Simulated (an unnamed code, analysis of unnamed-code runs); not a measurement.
# H adatom (on top) on monolayer As2S3, part 2 of 3

What does the H adatom (on top) do on monolayer As2S3: height, moment, energy and levels? Model: a cell of 30 host atoms with 1 H put in.

unnamed code; plane-wave PAW DFT, PBEsol; supercells relaxed in a periodic cell with vacuum, the primitive cell and the final single points with the Coulomb interaction cut along the normal.

So far. Step 4 (Band edges against the vacuum level): The band edges were searched for over the zone, on the density of this mesh. The valence top lies 5.78 eV and the conduction bottom 3.82 eV below the vacuum level: a gap of 1.96 eV.

### 5. Relaxing the neutral defect

Level of this step: plane-wave PAW DFT, PBEsol, fully periodic cell with vacuum; relaxation of a defect in a monolayer at fixed charge, a uniform background where charged (unnamed code).

Atoms start from random displacements, so no symmetry is imposed. The relaxation runs in a plain periodic cell, 22 Å high against 37 Å with the cut-off, with 19 Å between the perfect sheet and its image; that is cheaper, but a defect with a dipole feels the field of its images there. The electron count is odd, and the moment is held at 1 μB.

Contents of q0_M1.relax_smeared/input.yaml:

```yaml
crystal:
  lattice:
    - [12.47271434, 0.07548953, 0.0]
    - [-0.06519543, 11.36740051, 0.0]
    - [0.0, 0.0, 22.0]
  atoms:
    - { symbol: As, position: [-0.00160039, -7.519e-05, 0.47041771] }
    - { symbol: As, position: [0.16506628, 0.49992481, 0.52958229] }
    - { symbol: As, position: [0.16512189, 0.78039238, 0.52967962] }
    - { symbol: As, position: [-0.00154477, 0.28039238, 0.47032038] }
    - { symbol: S, position: [0.11782628, 0.85846287, 0.43940901] }
    - { symbol: S, position: [0.28449295, 0.35846287, 0.56059099] }
    - { symbol: S, position: [0.28451155, 0.92182337, 0.56068598] }
    - { symbol: S, position: [0.11784488, 0.42182337, 0.43931402] }
    - { symbol: S, position: [0.105164, 0.14015657, 0.51562712] }
    - { symbol: S, position: [0.27183067, 0.64015657, 0.48437288] }
    - { symbol: As, position: [0.33173294, -7.519e-05, 0.47041771] }
    - { symbol: As, position: [0.49839961, 0.49992481, 0.52958229] }
    - { symbol: As, position: [0.49845523, 0.78039238, 0.52967962] }
    - { symbol: As, position: [0.33178856, 0.28039238, 0.47032038] }
    - { symbol: S, position: [0.45115962, 0.85846287, 0.43940901] }
    - { symbol: S, position: [0.61782628, 0.35846287, 0.56059099] }
    - { symbol: S, position: [0.61784488, 0.92182337, 0.56068598] }
    - { symbol: S, position: [0.45117822, 0.42182337, 0.43931402] }
    - { symbol: S, position: [0.43849733, 0.14015657, 0.51562712] }
    - { symbol: S, position: [0.605164, 0.64015657, 0.48437288] }
    - { symbol: As, position: [0.66506628, -7.519e-05, 0.47041771] }
    - { symbol: As, position: [0.83173294, 0.49992481, 0.52958229] }
    - { symbol: As, position: [0.83178856, 0.78039238, 0.52967962] }
    - { symbol: As, position: [0.66512189, 0.28039238, 0.47032038] }
    - { symbol: S, position: [0.78449295, 0.85846287, 0.43940901] }
    - { symbol: S, position: [0.95115962, 0.35846287, 0.56059099] }
    - { symbol: S, position: [0.95117822, 0.92182337, 0.56068598] }
    - { symbol: S, position: [0.78451155, 0.42182337, 0.43931402] }
    - { symbol: S, position: [0.77183067, 0.14015657, 0.51562712] }
    - { symbol: S, position: [0.93849733, 0.64015657, 0.48437288] }
    - { symbol: H, position: [0.61821, 0.36318, 0.61967145] }
basis:
  ecutwfc: 420
  xc_grid: 2
hamiltonian:
  xc: pbesol
kpoints:
  mp_grid: { grid: [1, 1, 1] }
magnetization:
  spin_polarized: true
  initial_magnetization: 1
  spin_locking: { lock_magnetization: hard }
scf:
  occupations: { method: fermi_dirac, width: 0.01 }
  max_iter: 60
output:
  forces: true
relax:
  f_tol: 0.03
  max_steps: 80
  random_displacement: { amplitude: 0.03, seed: 1651 }
```

Started as:

```sh
$ dft run input.yaml --threads 4 --pin off --max-ram 10362MiB --backend cpu --events-out ev --progress --plain --runs-dir out
```

Numbers of over 12 decimals in the logs are rounded to 6 here.

The program printed:

```text
[...]
Crystal: 31 atoms, lattice volume = 3119.320 Å³
Basis set: ecut = 420 eV, 60901 PW (Γ), exchange–correlation on 180×160×300 points (8 copies of the dense FFT grid, shifted against one another)
Bands: 176, of which v1, the nominal top of the filled ones, is band 145 counted from 1 (144 counted from 0)
Symmetry: 1 space group operations
k-points: 1
[...]
Starting moments: Σ|m| = 1 μB on 31 of 31 sites
[...]
SCF iter   1: F=—  HF=-73704.451620 eV  |F-HF|=—  |Δ(HF+E_count)|=         —  Δρ=9.30e-3 (↑9.17e-3 ↓9.30e-3)  dr2=1.33e1  dr2_m=7.04e-2  M=1.000 μB ∫|m|=1.024 μB  β_m=0.30  ethr=3.10e-3  ⟨swp⟩=6.0  Hψ=1363  notcnv=0
[...]
spin=Collinear: Resta preconditioning applied to the charge; magnetization (m = ρ↑ − ρ↓) channel mixes plain (no charge-response kernel on spin).
SCF iter   2: F=—  HF=-73701.612352 eV  |F-HF|=—  |Δ(HF+E_count)|=    2.84e0  Δρ=5.59e-3 (↑5.57e-3 ↓5.59e-3)  dr2=2.90e0  dr2_m=3.73e-2  M=1.000 μB ∫|m|=1.029 μB  β_m=0.41  ethr=3.10e-3  ⟨swp⟩=3.0  Hψ=490  notcnv=0  defer=46
[...]
SCF iter  11: F=-73701.017236 eV  HF=-73701.017236 eV  |F-HF|=1.69e-8  |Δ(HF+E_count)|=   1.07e-6  Δρ=1.57e-6 (↑1.57e-6 ↓1.45e-6)  dr2=2.45e-7  dr2_m=3.58e-8  M=1.000 μB ∫|m|=1.125 μB  ethr=4.15e-10  ⟨swp⟩=3.0  Hψ=763  notcnv=0
SCF 1 converged in 11 iterations: F = -73701.017236 eV  dr2 = 2.45e-7
[...]
relax step   1: F+E_penalty+E_count = -73701.01723616 eV  Δ(F+E_penalty+E_count) = +0.000e0 eV  max|allowed force component| = 3.099e0 eV/Å  Δτ_max = 0.0000 Å  (11 SCF iters, dr2 threshold 2.25e-5 eV, accepted)
[...]
relax step   2: F+E_penalty+E_count = -73701.69234174 eV  Δ(F+E_penalty+E_count) = -6.751e-1 eV  max|allowed force component| = 1.572e0 eV/Å  Δτ_max = 0.1945 Å  (8 SCF iters, dr2 threshold 1.00e-4 eV, accepted)
relax step   3: F+E_penalty+E_count = -73702.00104497 eV  Δ(F+E_penalty+E_count) = -3.087e-1 eV  max|allowed force component| = 1.236e0 eV/Å  Δτ_max = 0.1948 Å  (9 SCF iters, dr2 threshold 1.00e-4 eV, accepted)
relax step   4: F+E_penalty+E_count = -73702.17470065 eV  Δ(F+E_penalty+E_count) = -1.737e-1 eV  max|allowed force component| = 4.943e-1 eV/Å  Δτ_max = 0.2000 Å  (9 SCF iters, dr2 threshold 1.00e-4 eV, accepted)
relax step   5: F+E_penalty+E_count = -73702.13571976 eV  Δ(F+E_penalty+E_count) = +3.898e-2 eV  max|allowed force component| = 2.883e-1 eV/Å  Δτ_max = 0.1909 Å  (9 SCF iters, dr2 threshold 3.91e-5 eV, rejected (line search))
relax step   6: F+E_penalty+E_count = -73702.22545829 eV  Δ(F+E_penalty+E_count) = -5.076e-2 eV  max|allowed force component| = 1.066e-1 eV/Å  Δτ_max = 0.0954 Å  (12 SCF iters, accepted)
relax step   7: F+E_penalty+E_count = -73702.23380924 eV  Δ(F+E_penalty+E_count) = -8.351e-3 eV  max|allowed force component| = 4.107e-2 eV/Å  Δτ_max = 0.0434 Å  (11 SCF iters, accepted)
[...]
relax step   8: F+E_penalty+E_count = -73702.23518286 eV  Δ(F+E_penalty+E_count) = -1.374e-3 eV  max|allowed force component| = 1.776e-2 eV/Å  Δτ_max = 0.0376 Å  (10 SCF iters, accepted)
SCF converged after 10 iterations
Stability checked in part: among states of this total moment the steps that led to this state did not find it unstable. No probe was made; neither looks for a lower state of another moment (fixed_total_moment; see scf.lower_state_search)
Magnetization: 1.0000 μB (145.0000 up, 144.0000 down)
Absolute magnetization: 1.1101 μB (∫|ρ↑−ρ↓|, with the PAW one-centre terms)
[...]
Per-site moments (μB) at R_I (Å): [(0.00126758, 0.929934), (0.000497246, 0.929037), (0.000562256, 0.928154), [... 28 left out ...]
Free energy (F): -73702.235183 eV
[...]
Internal energy: -73702.235183 eV  (E = F + TS)
E sigma→0 (E₀):  -73702.235183 eV
Fermi energy:    -2.093814 (↑ -1.715988, ↓ -2.552268) eV
[...]
--- Forces (eV/Å), atoms counted from 1 ---
  atom   1  As     0.00107250    -0.00360237     0.00047681
  atom   2  As    -0.00950582    -0.00057805     0.00432857
  atom   3  As    -0.00655803    -0.00425139     0.00206355
  atom   4  As    -0.00308176     0.00572392    -0.00397668
  atom   5  S      0.00514417    -0.00201613    -0.00019748
  atom   6  S     -0.00353104     0.00029737    -0.00327907
  atom   7  S      0.00209608    -0.00038922    -0.00451080
  atom   8  S      0.00884556     0.00280515     0.00175263
  atom   9  S     -0.00095655    -0.00241716    -0.00006341
  atom  10  S      0.00596411     0.00167342    -0.00017200
  atom  11  As     0.00176688    -0.00400709     0.00786172
  atom  12  As    -0.01497760     0.00779108    -0.00839393
  atom  13  As    -0.00498427     0.00774771     0.00050814
  atom  14  As    -0.00005305     0.00177209     0.00387043
  atom  15  S      0.00255255    -0.00313948    -0.00154045
  atom  16  S      0.01153049    -0.01545519    -0.00729137
  atom  17  S      0.00783426     0.00207146    -0.00355573
  atom  18  S      0.00631914     0.00295452     0.00731063
  atom  19  S     -0.00294987    -0.00085227    -0.00786212
  atom  20  S     -0.00366197    -0.00185567    -0.00122962
  atom  21  As    -0.00787566     0.00560220    -0.01104945
  atom  22  As     0.00025421    -0.00355172    -0.00504652
  atom  23  As     0.00556989     0.00204138    -0.00179534
  atom  24  As    -0.01776073     0.00037119     0.00111306
  atom  25  S     -0.00583867    -0.00056955     0.01124253
  atom  26  S      0.00073676    -0.00647932     0.00322565
  atom  27  S     -0.00161780     0.00416954    -0.00118058
  atom  28  S      0.00587483     0.00310760     0.00671289
  atom  29  S      0.01020133    -0.00292675     0.00376326
  atom  30  S      0.00106410    -0.00066927     0.00621700
  atom  31  H      0.00652917     0.00462735     0.00070258
  max |Σ_I F_I| component: 4.91e-6 eV/Å
--- Relaxed structure (8 steps of the walk, 7 accepted, 0 SCFs on fresh bases) ---
  F+E_penalty+E_count = -73702.23518286 eV   max|allowed force component| = 1.776e-2 eV/Å
  atoms:
    - { symbol: As, position: [-0.002790, -0.003470, 0.468534] }
    - { symbol: As, position: [0.165649, 0.496982, 0.531216] }
    - { symbol: As, position: [0.163746, 0.779553, 0.530611] }
    - { symbol: As, position: [-0.001379, 0.279643, 0.468129] }
    - { symbol: S, position: [0.116388, 0.853151, 0.439540] }
    - { symbol: S, position: [0.284799, 0.354800, 0.561278] }
    - { symbol: S, position: [0.280686, 0.923570, 0.560650] }
    - { symbol: S, position: [0.117413, 0.422842, 0.440308] }
    - { symbol: S, position: [0.101813, 0.137703, 0.513945] }
    - { symbol: S, position: [0.269699, 0.638313, 0.485779] }
    - { symbol: As, position: [0.330807, -0.002008, 0.469979] }
    - { symbol: As, position: [0.493403, 0.505874, 0.536634] }
    - { symbol: As, position: [0.501417, 0.785437, 0.532598] }
    - { symbol: As, position: [0.336924, 0.281133, 0.470875] }
    - { symbol: S, position: [0.448875, 0.854273, 0.441265] }
    - { symbol: S, position: [0.608540, 0.367074, 0.574002] }
    - { symbol: S, position: [0.621317, 0.929341, 0.558549] }
    - { symbol: S, position: [0.462681, 0.420033, 0.446421] }
    - { symbol: S, position: [0.438330, 0.136924, 0.514787] }
    - { symbol: S, position: [0.602919, 0.640763, 0.488846] }
    - { symbol: As, position: [0.667068, -0.005025, 0.465281] }
    - { symbol: As, position: [0.828878, 0.494308, 0.531136] }
    - { symbol: As, position: [0.829795, 0.778256, 0.529754] }
    - { symbol: As, position: [0.681202, 0.265761, 0.445125] }
    - { symbol: S, position: [0.784230, 0.849687, 0.437568] }
    - { symbol: S, position: [0.947900, 0.352500, 0.559244] }
    - { symbol: S, position: [0.948491, 0.921249, 0.559219] }
    - { symbol: S, position: [0.785677, 0.422402, 0.436868] }
    - { symbol: S, position: [0.773935, 0.140138, 0.505527] }
    - { symbol: S, position: [0.934641, 0.635456, 0.486067] }
    - { symbol: H, position: [0.607463, 0.420567, 0.629589] }
```

Elapsed: 4 min, on 4 threads of Arm Neoverse V1, shared host; peak memory 3.5 GiB.

In the next tables energies count from the displaced start, and moves from the positions in the input.

The steps of the relaxation:

```tsv
step	energy less that of the first step (eV)	largest force component (eV/Å)
1	0.0000	3.0993
2	-0.6751	1.5722
3	-0.9838	1.2362
4	-1.1575	0.4943
5	-1.1185	0.2883
6	-1.2082	0.1066
7	-1.2166	0.0411
8	-1.2179	0.0178
```

Relaxation step 5 was tried and not accepted.

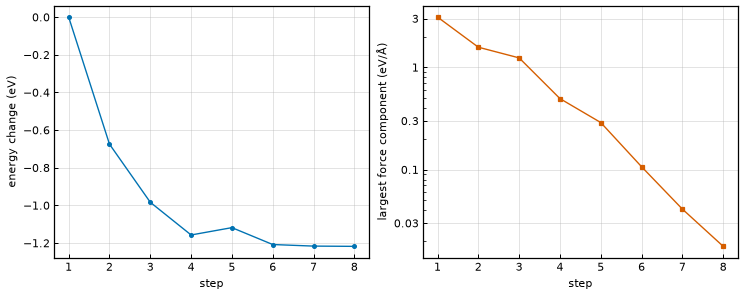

Energy and largest force along the relaxation.

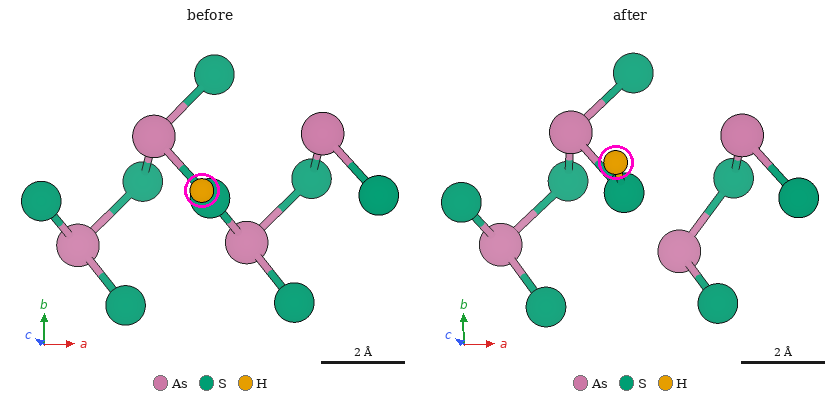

Before and after: the atoms that start within 5 Å of the centre. H31, which moves most, is ringed if it is among them.

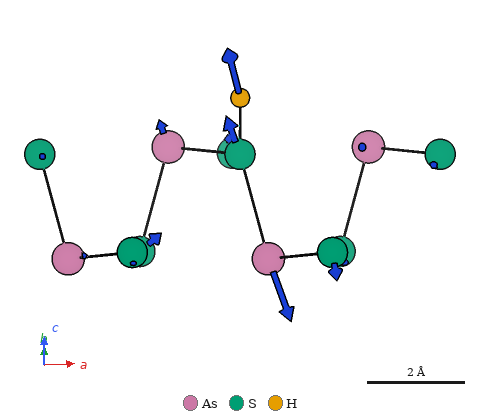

Displacements in the relaxation from the typed sites near the centre, exaggerated, the mean shift taken out; the longest in the cell stands for 0.70 Å.

The atoms that moved most (Å, from the sites as typed, ahead of the random displacement, the mean shift of all atoms taken out):

```tsv
atom	dx	dy	dz	length
H31	-0.132	0.648	0.218	0.697
As24	0.207	-0.169	-0.554	0.615
S16	-0.111	0.094	0.295	0.329
S29	0.032	-0.003	-0.222	0.224
S18	0.149	-0.023	0.157	0.217
As12	-0.057	0.064	0.155	0.177
As21	0.031	-0.060	-0.113	0.131
S25	0.003	-0.103	-0.040	0.111
```

Final coordinates:

```xyz
31
Lattice="12.4727 0.0755 0.0000 -0.0652 11.3674 0.0000 0.0000 0.0000 22.0000" Properties=species:S:1:pos:R:3
As   -0.0346   -0.0397   10.3077
As    2.0337    5.6619   11.6867
As    1.9915    8.8739   11.6734
As   -0.0354    3.1787   10.2988
S     1.3961    9.7069    9.6699
S     3.5291    4.0547   12.3481
S     3.4407   10.5198   12.3343
S     1.4369    4.8155    9.6868
S     1.2609    1.5730   11.3068
S     3.3223    7.2763   10.6871
As    4.1262    0.0021   10.3395
As    6.1211    5.7877   11.8059
As    6.2028    8.9662   11.7172
As    4.1840    3.2212   10.3592
S     5.5430    9.7447    9.7078
S     7.5662    4.2186   12.6280
S     7.6889   10.6111   12.2881
S     5.7435    4.8096    9.8213
S     5.4582    1.5896   11.3253
S     7.4783    7.3293   10.7546
As    8.3205   -0.0068   10.2362
As   10.3061    5.6816   11.6850
As   10.2991    8.9094   11.6546
As    8.4791    3.0724    9.7928
S     9.7261    9.7179    9.6265
S    11.7999    4.0786   12.3034
S    11.7702   10.5438   12.3028
S     9.7720    4.8609    9.6111
S     9.6439    1.6514   11.1216
S    11.6161    7.2940   10.6935
H     7.5493    4.8266   13.8510
```

With the common shift of the atoms taken out, the largest displacement is 0.70 Å, and the sheet with its defect is 1.57 Å thicker than the perfect one.

The adatom ends 1.22 Å above the sheet's highest atom, with S16 at 1.37 Å, As12 at 2.67 Å, As22 at 3.61 Å and S20 at 3.98 Å nearest.

[end of part 2 of 3]

[Logs are printed without paths, hosts, clocks, repeated set-up lines and the standing remarks that a program may print on its own settings, such as how far it seeks lower states.]

[Hosts, paths, dates, database ids (printed as entryN), source tags and the programs' standing remarks are cut or masked in the printed files.]

[Maps of the electrostatic potential energy from the unnamed code leave out the sawtooth potential of an applied field or a dipole correction, so their vacuum need not be flat.]
